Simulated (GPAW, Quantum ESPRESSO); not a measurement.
Consider Be2B (Fm-3m).

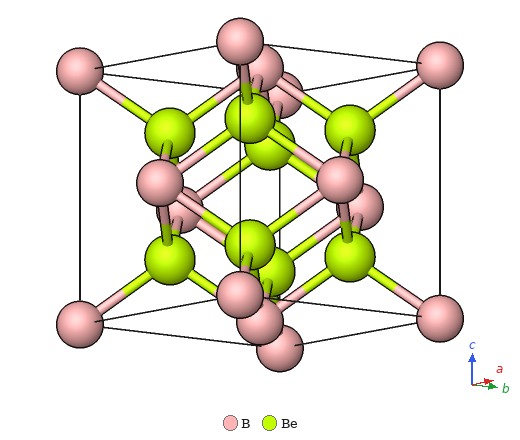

The structure (boron pink, beryllium green). Some periodic images of atoms are drawn too.

```cif
data_structure
_symmetry_space_group_name_H-M 'P 1'
_symmetry_Int_Tables_number 1
_cell_length_a 3.3022
_cell_length_b 3.3022
_cell_length_c 3.3022
_cell_angle_alpha 60.000
_cell_angle_beta 60.000
_cell_angle_gamma 60.000
_cell_volume 25.46
loop_
_atom_site_label
_atom_site_type_symbol
_atom_site_fract_x
_atom_site_fract_y
_atom_site_fract_z
_atom_site_occupancy
B1 B 0.00000 0.00000 0.00000 1
Be2 Be 0.75000 0.75000 0.75000 1
Be3 Be 0.25000 0.25000 0.25000 1
```

Absorber: atom 1, with 8 Be at 2.02 Å (cubic, site symmetry m-3m). Method: Quantum ESPRESSO XSpectra, LDA, excited-electron core hole (neutral cell), 24-atom cell with 6.6 Å between holes, 6×6×6 k points, dipole transitions, Lorentzian half width 0.3 eV up to 4 eV, rising linearly to 2.5 eV at 25 eV.

Q: What does the B K edge look like?

Main maxima up to 24 eV above the zero (height): 0.5 eV (0.64), 6.2 eV (1.29) and 11.9 eV (1.81). A K edge sees empty p states on the absorber. The total-energy difference is 189.00 eV. One term is added: -5.56 eV, since the hole is spin-paired here and a spin-polarised one costs that much less in the free atom (computed apart). The photon energy is then 183.44 eV. The functional leaves an error in such absolute values: in the free atom LDA prices this hole 2.2 eV below PBE (computed apart), and PBE is itself good to a few eV.

The B K spectrum (energy from the energy zero of the input (xe0, at the border of filled and empty states); intensity scaled to a mean of 1 over the first 20 eV; the points at xe0, where the cut of filled states can leave a spike, are interpolated):

| E (eV) | intensity |
| --- | --- |
| -2.0 | 0.03 |
| -0.5 | 0.14 |
| 1.0 | 0.54 |
| 2.5 | 0.17 |
| 4.0 | 0.22 |
| 5.5 | 1.01 |
| 7.0 | 1.12 |
| 8.5 | 1.35 |
| 10.0 | 1.75 |
| 11.5 | 1.80 |
| 13.0 | 1.60 |
| 14.5 | 1.22 |
| 16.0 | 0.91 |
| 17.5 | 0.71 |
| 19.0 | 0.62 |
| 20.5 | 0.55 |
| 22.0 | 0.53 |
| 23.5 | 0.58 |
| 25.0 | 0.58 |
| 26.5 | 0.54 |
| 28.0 | 0.50 |
| 29.5 | 0.49 |
| 31.0 | 0.53 |

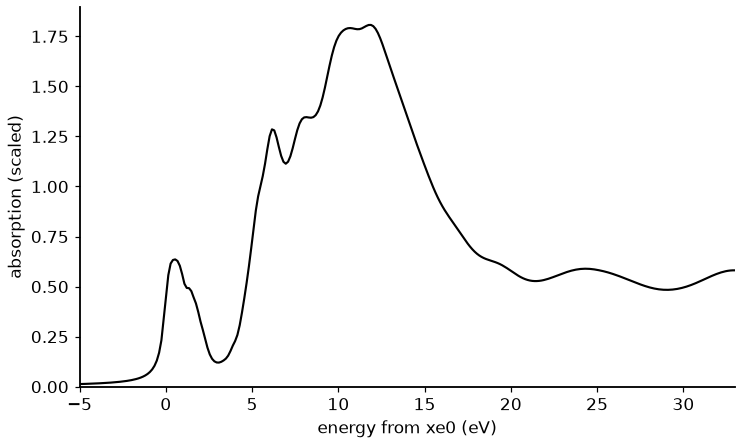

The B K edge.

Lifetime broadening is put in by hand, and intensities beyond about 20 eV depend on it and on the partial waves; weight that the partial waves miss at high energy is lost. The structure is a published determination, not relaxed.

Wall times of the underlying runs (LDA, Be2B, cutoff 57 Ry), on shared hosts:

| program | run | atoms | k-mesh | core hole | hardware | wall time |
| --- | --- | --- | --- | --- | --- | --- |
| Quantum ESPRESSO's pw.x | SCF | 3 | 10×10×10 | – | 4 MPI ranks of Arm Neoverse V1 | 3.3 s |
| Quantum ESPRESSO's pw.x | SCF | 24 | 5×5×5 | XCH | 4 MPI ranks of Arm Neoverse V1 | 81 s |
| Quantum ESPRESSO's xspectra.x | a stored spectrum broadened anew | 24 | 6×6×6 | XCH | 1 thread of Arm Neoverse V1 | 3 s |

Each time is that of one step. Some steps read the files of earlier runs, which need not all be listed here.

[Banner, clock and machine lines of the logs are left out without a mark of their own.]

[Logs are printed without paths, hosts, clocks, repeated set-up lines and the standing remarks that a program may print on its own settings, such as how far it seeks lower states.]

[Hosts, paths, dates, database ids (printed as entryN), source tags and the programs' standing remarks are cut or masked in the printed files.]

[Lists of maxima count a maximum above −3 eV only where it reaches 4 % of the highest in the window and stands out from its surroundings by 2 % of it (1.5 % where it reaches 55 %); shoulders and weaker maxima are passed over, and of the rest the first, up to two pre-edge ones and the few strongest are named.]

[This study's Quantum ESPRESSO runs used version 7.5.]
